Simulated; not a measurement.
# Geometry relaxation of AlC32F2 (part 1 of 5)

System: AlC32F2 (slab, 35 atoms in the cell).
Method: DFT PBE+D3(BJ), scalar-relativistic, plane waves, PAW, spin-polarised.

The structure derives from an entry of the Crystallography Open Database. The input holds or restrains some coordinates. Forces given for the steps count only the free coordinates. It belongs to a series of runs on one base structure; here: AlF2 put at a hollow C-C-C site. Figures and captions count atoms from 1; the log counts them from 0 in places.

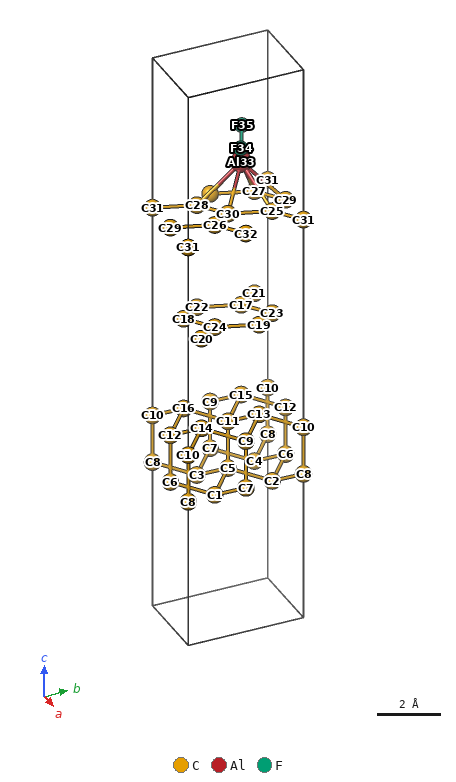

**Figure 1.** The starting structure (ball-and-stick view of the cell of the calculation, with the vacuum cut short, seen slightly off an axis; atoms are numbered from 1 in the order of the input). An atom can appear more than once, as a periodic image. Near neighbours in the periodic cell (some may lie outside the picture): C has 3 C at 1.45 to 1.54 Å; C has 4 C at 1.54 Å; C has 1 Al at 1.98 Å and 3 C at 1.45 Å; Al has 6 C at 1.98 Å and 2 F at 1.66 Å; F has 1 Al at 1.66 Å.

Input
```yaml
crystal:
  lattice:
    - [5.0301999808, 0.0, 0.0]
    - [-2.5150999904, 4.3562809695, 0.0]
    - [0.0, 0.0, 26.5041042643]
  atoms:
    - { symbol: C, position: [0.6666666667, 0.3333333333, 0.3207050468] }
    - { symbol: C, position: [0.6666666667, 0.8333333333, 0.3207050468] }
    - { symbol: C, position: [0.1666666667, 0.3333333333, 0.3207050468] }
    - { symbol: C, position: [0.1666666667, 0.8333333333, 0.3207050468] }
    - { symbol: C, position: [0.5, 0.5, 0.3400753538] }
    - { symbol: C, position: [0.5, 0.0, 0.3400753538] }
    - { symbol: C, position: [0.0, 0.5, 0.3400753538] }
    - { symbol: C, position: [0.0, 0.0, 0.3400753538] }
    - { symbol: C, position: [0.0, 0.5, 0.3981862748] }
    - { symbol: C, position: [0.0, 0.0, 0.3981862748] }
    - { symbol: C, position: [0.5, 0.5, 0.3981862748] }
    - { symbol: C, position: [0.5, 0.0, 0.3981862748] }
    - { symbol: C, position: [0.8333333333, 0.6666666667, 0.4175565818] }
    - { symbol: C, position: [0.8333333333, 0.1666666667, 0.4175565818] }
    - { symbol: C, position: [0.3333333333, 0.6666666667, 0.4175565818] }
    - { symbol: C, position: [0.3333333333, 0.1666666667, 0.4175565818] }
    - { symbol: C, position: [0.3333333333, 0.6666666667, 0.5292365263] }
    - { symbol: C, position: [0.3333333333, 0.1666666667, 0.5292365263] }
    - { symbol: C, position: [0.8333333333, 0.6666666667, 0.5292365263] }
    - { symbol: C, position: [0.8333333333, 0.1666666667, 0.5292365263] }
    - { symbol: C, position: [0.1666666667, 0.8333333333, 0.5296069021] }
    - { symbol: C, position: [0.1666666667, 0.3333333333, 0.5296069021] }
    - { symbol: C, position: [0.6666666667, 0.8333333333, 0.5296069021] }
    - { symbol: C, position: [0.6666666667, 0.3333333333, 0.5296069021] }
    - { symbol: C, position: [0.6666666667, 0.8333333333, 0.6566780704] }
    - { symbol: C, position: [0.6666666667, 0.3333333333, 0.6566780704] }
    - { symbol: C, position: [0.1666666667, 0.8333333333, 0.6566780704] }
    - { symbol: C, position: [0.1666666667, 0.3333333333, 0.6566780704] }
    - { symbol: C, position: [0.5, 0.0, 0.6567164146] }
    - { symbol: C, position: [0.5, 0.5, 0.6567164146] }
    - { symbol: C, position: [0.0, 0.0, 0.6567164146] }
    - { symbol: C, position: [0.0, 0.5, 0.6567164146] }
    - { symbol: Al, position: [0.3333333333, 0.6666666667, 0.707274622], spin: 1.0 }
    - { symbol: F, position: [0.5712102607, 0.5875160797, 0.7385905265] }
    - { symbol: F, position: [0.0954564059, 0.7458172537, 0.7385905265] }
basis:
  ecutwfc: 420
kpoints:
  mp_grid: { grid: [6, 6, 1] }
hamiltonian:
  xc: pbe
  dispersion: d3bj
scf:
  occupations: { method: gaussian, width: 0.05 }
output:
  forces: true
  eigenvalues: true
  populations: true
  write_density: true
  write_potential: true
  elf: true
  volumetric_format: npy
magnetization:
  spin_polarized: true
relax:
  adjacent_minimum: "off"
  f_tol: 0.03
  max_steps: 70
  constraints: [{ sites: [0, 1, 2, 3, 4, 5, 6, 7, 8, 9, 10, 11, 12, 13, 14, 15] }]
efield:
  axis: 3
  dipole_correction: true
  ramp_width: 0.04
```

Hardware: 4 threads of Intel Xeon (Sapphire Rapids), 32 GiB of memory available, shared host.

Run as:
```bash
dft run input.yaml --threads 4 --pin off --max-ram 10240MiB --backend cpu --events-out ev --progress --plain --runs-dir out
```

Output
```
Engine: dft, x86_64-unknown-linux-gnu
Pseudopotentials: kind: paw
Pseudopotential: C, paw, valence charge 4, recommended cutoff 420 eV (normal), C.paw
Pseudopotential: Al, paw, valence charge 3, recommended cutoff 420 eV (normal), Al.paw
Pseudopotential: F, paw, valence charge 7, recommended cutoff 420 eV (normal), F.paw
Functional definition: PBE
  parameter kappa = 0.804
  parameter beta = 0.06672455060314922
  exchange = pbe_x(kappa = kappa, mu = beta*pi^2/3)
  correlation = pbe_c(beta = beta)
Crystal: 35 atoms, lattice volume = 580.783 Å³
Basis set: ecut = 420 eV, 11495 PW (Γ), exchange–correlation on 72×72×360 points (8 copies of the dense FFT grid, shifted against one another)
Bands: 108, of which v1, the nominal top of the filled ones, is band 73 counted from 1 (72 counted from 0)
Symmetry: 1 space group operations
k-points: 20 of 36 (time reversal used)
Non-local potential: C, projectors of the file, l = 0: 2, l = 1: 2, l = 2: 1
Non-local potential: Al, projectors of the file, l = 0: 2, l = 1: 2, l = 2: 1
Non-local potential: F, projectors of the file, l = 0: 2, l = 1: 2, l = 2: 1
PAW form: soft (Blöchl's): semilocal exchange-correlation on the pseudo side does not see the compensation charge
PAW one-centre angular grid: C, 110 points (default); XC on 64 Gauss nodes
PAW one-centre angular grid: Al, 110 points (default); XC on 64 Gauss nodes
PAW one-centre angular grid: F, 110 points (default); XC on 64 Gauss nodes
Starting moments: Σ|m| = 1 μB on 1 of 35 sites
Initial wavefunctions: pseudopotential atomic-orbital guess
Functional: x = pbe(κ = 0.804, μ = 0.2195149727645171), c = pbe(β = 0.06672455060314922)
```

The PBE+D3(BJ) relaxation behind this (35 atoms in its input) took 33 min on 4 threads of Intel Xeon Platinum 8488C (Sapphire Rapids). The machine was shared, and the program was a development build.
